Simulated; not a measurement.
# Run report: ZnO, field-gradient calculation

ZnO (P6₃mc, 4 atoms in the cell), computed with DFT, PBE, plane-wave PAW, default files, scalar-relativistic, PAW set soft_1, no spin polarisation.

The structure derives from an entry of the Crystallography Open Database. Figures and captions count atoms from 1; the log counts them from 0 in places.

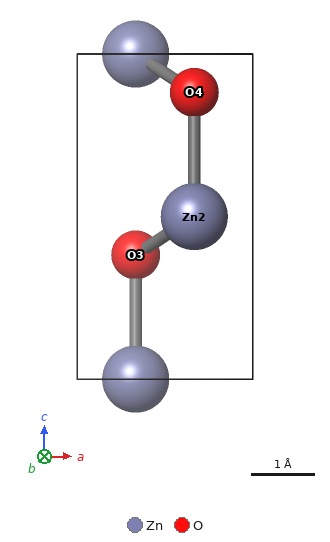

Figure 1. The structure as given in the input (ball-and-stick view of the cell of the calculation, along the b axis; atoms are numbered from 1 in the order of the input). Near neighbours in the crystal (not all of them lie inside the picture): Zn has 4 O at 1.97 to 1.99 Å; O has 4 Zn at 1.97 to 1.99 Å.

## Results in brief

| quantity | value |
| --- | --- |
| outcome | converged |
| space group (tolerance 0.01 Å) | P6₃mc (186) |
| electrons treated | 36 |
| free energy | −7773.6769 eV |
| Fermi energy | 7.592 eV |
| gap on the k-point mesh | 0.80 eV |
| pressure | 5.02 GPa |
| field gradient V_zz (10²¹ V/m²) | Zn 0.74, Zn 0.74, O −0.33, O −0.33 |
| largest force (length of the vector) | 0.032 eV/Å |
| hardware | 2 threads of Arm Neoverse N1, 54 GiB of memory available, shared host |
| wall time | 12 s (CPU time 23 s) |
| peak memory | 0.4 GiB |

## Notes

The cell is under a pressure of 5.0 GPa at this level, so it is not at its equilibrium volume.

## Input
```yaml
crystal:
  lattice:
    - [3.2494, 0.0, 0.0]
    - [-1.6247, 2.8140629471, 0.0]
    - [0.0, 0.0, 5.2038]
  atoms:
    - { symbol: Zn, position: [0.3333333333, 0.6666666667, 0.0] }
    - { symbol: Zn, position: [0.6666666667, 0.3333333333, 0.5] }
    - { symbol: O, position: [0.3333333333, 0.6666666667, 0.3821] }
    - { symbol: O, position: [0.6666666667, 0.3333333333, 0.8821] }
kpoints:
  mp_grid: { grid: [12, 12, 7] }
scf:
  occupations: { method: fermi_dirac, width: 0.01 }
hamiltonian:
  xc: pbe
  pseudopotentials: { kind: paw, paw: { folder: soft_1 } }
output:
  forces: true
  stress: true
  populations: true
  efg:
    quadrupole_moments_barn: { Zn: 0.122, O: -0.02558 }
    contact_densities: true
```

Launched with:
```bash
dft run input.yaml --threads 2 --pin off --max-ram 4096MiB --backend cpu --events-out ev --progress --plain --runs-dir out
```

## Output
```
Engine: dft, aarch64-unknown-linux-gnu
Pseudopotentials: kind: paw
Pseudopotential: Zn, paw, valence charge 12, recommended cutoff 420 eV (normal), [file]
Pseudopotential: O, paw, valence charge 6, recommended cutoff 420 eV (normal), [file]
Functional definition: PBE
  parameter kappa = 0.804
  parameter beta = 0.06672455060314922
  exchange = pbe_x(kappa = kappa, mu = beta*pi^2/3)
  correlation = pbe_c(beta = beta)
Crystal: 4 atoms, lattice volume = 47.584 Å³
Basis set: ecut = 420 eV, 941 PW (Γ), exchange–correlation on 48×48×72 points (8 copies of the dense FFT grid, shifted against one another)
Bands: 22, of which v1, the nominal top of the filled ones, is band 18 counted from 1 (17 counted from 0)
Symmetry: 12 space group operations
Space group: P63mc (ITA 186), of the structure as read, at distance tolerance 3.6e-5 Å
k-points: 76 of 1008 (time reversal used)
Non-local potential: Zn, projectors of the file, l = 0: 2, l = 1: 2, l = 2: 3, l = 3: 1
Non-local potential: O, projectors of the file, l = 0: 2, l = 1: 2, l = 2: 1
PAW form: soft (Blöchl's): semilocal exchange-correlation on the pseudo side does not see the compensation charge
PAW one-centre angular grid: Zn, 590 points (default); XC on 64 Gauss nodes
PAW one-centre angular grid: O, 110 points (default); XC on 64 Gauss nodes
Initial density: superposition of atomic densities (chi_scale 0.1, normalization cell, long waves kept (reshape's long-wave potential 0.00 eV rms))
Initial wavefunctions: pseudopotential atomic-orbital guess
Functional: x = pbe(κ = 0.804, μ = 0.2195149727645171), c = pbe(β = 0.06672455060314922)
SCF iter   1: F=—  HF=-7774.610935 eV  |F-HF|=—  |Δ(HF+E_count)|=         —  Δρ=1.10e-1  dr2=3.05e0  ethr=3.10e-3  ⟨swp⟩=6.2  Hψ=8556  notcnv=0
preconditioner: auto → Resta (q_TF=auto, 2.604 Å⁻¹)  ε∞=6.4  [insulator: Δε(μ)=1.260 eV  Ē_g=13.891 eV  σ=0.010 eV  W_gap=1.00  n_scr=22 (ndim 8)  ℏωp=32.3 eV  f_vac=0.000  D(μ)=0.00/eV (n_scr^D=0)  ε∞_Penn≈6.4]
SCF iter   2: F=—  HF=-7773.773416 eV  |F-HF|=—  |Δ(HF+E_count)|=   8.38e-1  Δρ=2.33e-2  dr2=2.15e-1  ethr=3.10e-3  ⟨swp⟩=2.4  Hψ=3833  notcnv=0
SCF iter   3: F=—  HF=-7773.673647 eV  |F-HF|=—  |Δ(HF+E_count)|=   9.98e-2  Δρ=1.79e-2  dr2=1.39e-1  ethr=5.96e-4  ⟨swp⟩=2.0  Hψ=3800  notcnv=0
SCF iter   4: F=—  HF=-7773.667403 eV  |F-HF|=—  |Δ(HF+E_count)|=   6.24e-3  Δρ=7.24e-3  dr2=1.69e-2  ethr=3.85e-4  ⟨swp⟩=2.0  Hψ=3191  notcnv=0
SCF iter   5: F=—  HF=-7773.676301 eV  |F-HF|=—  |Δ(HF+E_count)|=   8.90e-3  Δρ=1.81e-3  dr2=1.82e-3  ethr=4.70e-5  ⟨swp⟩=2.2  Hψ=3768  notcnv=0
SCF iter   6: F=—  HF=-7773.676682 eV  |F-HF|=—  |Δ(HF+E_count)|=   3.82e-4  Δρ=6.87e-4  dr2=1.59e-4  ethr=5.04e-6  ⟨swp⟩=2.1  Hψ=3169  notcnv=0
SCF iter   7: F=—  HF=-7773.676862 eV  |F-HF|=—  |Δ(HF+E_count)|=   1.80e-4  Δρ=2.00e-4  dr2=9.23e-6  ethr=4.42e-7  ⟨swp⟩=2.0  Hψ=3189  notcnv=0
SCF iter   8: F=—  HF=-7773.676882 eV  |F-HF|=—  |Δ(HF+E_count)|=   1.99e-5  Δρ=2.93e-5  dr2=4.43e-7  ethr=2.56e-8  ⟨swp⟩=2.0  Hψ=2827  notcnv=0
SCF iter   9: F=-7773.676883 eV  HF=-7773.676883 eV  |F-HF|=1.46e-8  |Δ(HF+E_count)|=   8.19e-7  Δρ=5.42e-6  dr2=1.55e-8  ethr=2.78e-10  ⟨swp⟩=6.9  Hψ=8718  notcnv=0
SCF 1 converged in 9 iterations: F = -7773.676883 eV  dr2 = 1.55e-8
  greatest PAW one-centre occupation: 0.987 electrons in one spin orbital (limit 2), on the Zn atom at site 1 (counted from 0), in its partial waves of l = 2
SCF converged after 9 iterations
Free energy (F): -7773.676883 eV
Harris-Foulkes:  -7773.676883 eV  (|F-HF|=1.46e-8)
Internal energy: -7773.676883 eV  (E = F + TS)
E sigma→0 (E₀):  -7773.676883 eV
Fermi energy:    7.592190 eV
--- Per-component energies (eV) ---
  E_band       = 64.156189
  E_kinetic    = 630.412801
  E_local      = -4440.299908  (includes V_loc(G=0)·N_el)
  E_nonlocal   = 1755.989258
  E_hartree    = 1668.054550
  E_xc         = -298.514427
  E_vxc        = -282.825938  (∫ρ·V_xc dr)
  E_paw        = -4126.392143  (= ΣΔE_a)
  E_vpaw       = -935.233677  (= ΣTr[D̂ρ^β])
  E_aug_tail   = 0.001135  (compensation charges beyond the density's cutoff)
  E_ewald      = -2962.928149
  E_smearing   = -0.000000  (= −TS)
  E_closure    = -0.000000  (closes the sum)
  Σ components = -7773.676883   (vs F -7773.676883, Δ=0.00e0)
--- Forces (eV/Å), atoms counted from 1 ---
  atom   1  Zn     0.00000000    -0.00000000     0.03183203
  atom   2  Zn    -0.00000000    -0.00000000     0.03183203
  atom   3  O      0.00000000    -0.00000000    -0.03184718
  atom   4  O      0.00000000     0.00000000    -0.03184718
  max |Σ_I F_I| component: 3.03e-5 eV/Å
--- Stress (GPa, compression-positive) ---
        4.916439      -0.000000      -0.000000
       -0.000000       4.916439       0.000000
       -0.000000      -0.000000       5.214634
  P = ⅓ Tr σ = 5.0158 GPa (50.158 kbar)
--- PAW observables at the nuclei: V_zz in 10²¹ V/m², potentials from the cell's mean, atoms counted from 1 ---
  atom   1  Zn V_zz =    +0.737567   η = 0.0000   by run symmetry: allowed   C_q = +2.1758 MHz
            electrostatic potential = -3945.006955 V   contact ρ = 170020.040660 e/Å³
  atom   2  Zn V_zz =    +0.737567   η = 0.0000   by run symmetry: allowed   C_q = +2.1758 MHz
            electrostatic potential = -3945.006955 V   contact ρ = 170020.040660 e/Å³
  atom   3  O  V_zz =    -0.329336   η = 0.0000   by run symmetry: allowed   C_q = +0.2037 MHz
            electrostatic potential = -623.851735 V   contact ρ = 2160.649973 e/Å³
  atom   4  O  V_zz =    -0.329336   η = 0.0000   by run symmetry: allowed   C_q = +0.2037 MHz
            electrostatic potential = -623.851735 V   contact ρ = 2160.649973 e/Å³
--- Band table (eV; the first three rows and the last of 76) ---
  k-point 0: bands = ["-10.9075", "-10.1591", "1.4711", "1.4711", "1.5577", "1.5910", "1.6549", "1.6549", "2.6560", "2.6560", "2.8675", "2.8675", "3.1538", "6.4021", "6.4021", "7.0914", "7.1877", "7.1877", "7.9892", "12.3940", "15.4393", "20.0558"]
  k-point 1: bands = ["-10.8724", "-10.1982", "1.4754", "1.4754", "1.4970", "1.5187", "1.6405", "1.6405", "2.6705", "2.6705", "2.8617", "2.8617", "3.3907", "6.4418", "6.4418", "6.6501", "7.1495", "7.1495", "8.4995", "12.2252", "15.5888", "20.0566"]
  k-point 2: bands = ["-10.7730", "-10.3066", "1.3525", "1.4237", "1.4906", "1.4906", "1.6039", "1.6039", "2.7092", "2.7092", "2.8424", "2.8424", "3.9407", "5.9833", "6.5527", "6.5527", "7.0429", "7.0429", "9.3413", "11.7540", "16.0373", "19.1873"]
  k-point 75: bands = ["-10.0243", "-10.0243", "1.4803", "1.4803", "1.6378", "1.7770", "2.2336", "2.2336", "2.6518", "2.6782", "3.1674", "3.1674", "3.4905", "3.4905", "4.2657", "4.6858", "5.9355", "5.9355", "15.1597", "15.1597", "15.1928", "15.2710"]
--- Löwdin populations: 4 sites ---
  site symbol       q [e]
     0     Zn     10.5510
     1     Zn     10.5510
     2      O      7.2798
     3      O      7.2798
  spilling = 0.009396 (of n_electrons = 36.000000)
```

## File populations.tsv
```
# site	symbol	l	j	q
# orbitals = lowdin
# n_electrons = 36.000000
# spilling = 0.009396
0	Zn	0_4S	-	0.571135
0	Zn	2_3D	-	9.979902
1	Zn	0_4S	-	0.571135
1	Zn	2_3D	-	9.979902
2	O	0_2S	-	1.872528
2	O	1_2P	-	5.407305
3	O	0_2S	-	1.872528
3	O	1_2P	-	5.407305
```

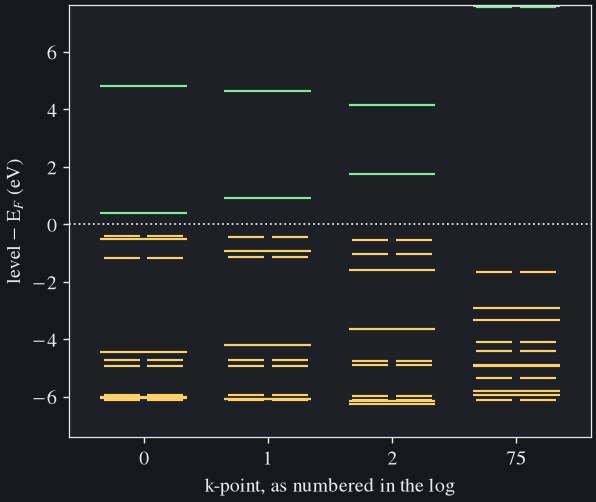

Figure 2. Kohn–Sham levels near the Fermi level (dotted) at the few k-points that the log prints; levels within 0.02 eV of each other stand side by side. Among these points the highest filled and lowest empty levels are 0.80 eV apart, which is the gap on the mesh.
